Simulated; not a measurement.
# Constant-energy maps of bilayer HfNCl

Two sheets of HfNCl, cut from the crystal (space group R3̄m), with relaxed atoms (a = 3.565 Å in the plane). Each panel shows, at one energy, how strongly the states near the upper side of the sheet fill the zone, whose edge is drawn. Calculated with the PBEsol functional (a plane-wave cutoff of 420 eV and 12 × 12 × 1 k-points). Energies count from the highest filled state on the mesh of k-points.

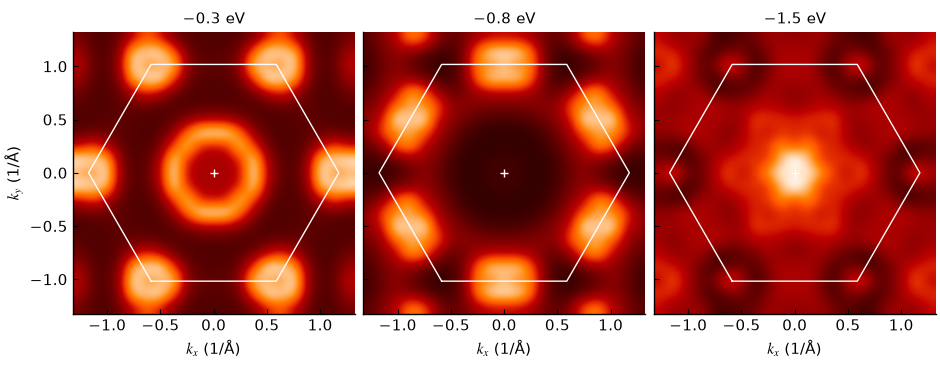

The weight is largest 1.0 1/Å from Γ for −0.3 eV, at the middle of an edge of the zone for −0.8 eV and at Γ for −1.5 eV.

The maps come from a grid 0.13 1/Å apart, with levels 200 meV wide and colours smoothed between the points, so contours are blurred, and faint weight can be the tail of states at nearby energies. Bright means much weight, and each panel has its own colour scale. The run has no spin–orbit coupling, which matters for Hf.

Run times and hardware (PBEsol, HfNCl, 12 atoms, k-mesh 12×12×1, cutoff 420 eV), all on 4 threads of Arm Neoverse V2, shared host:

| run | wall time |
| --- | --- |
| SCF, states at listed k-points and DOS | 24 s |
| SCF and states at listed k-points | 51 s |
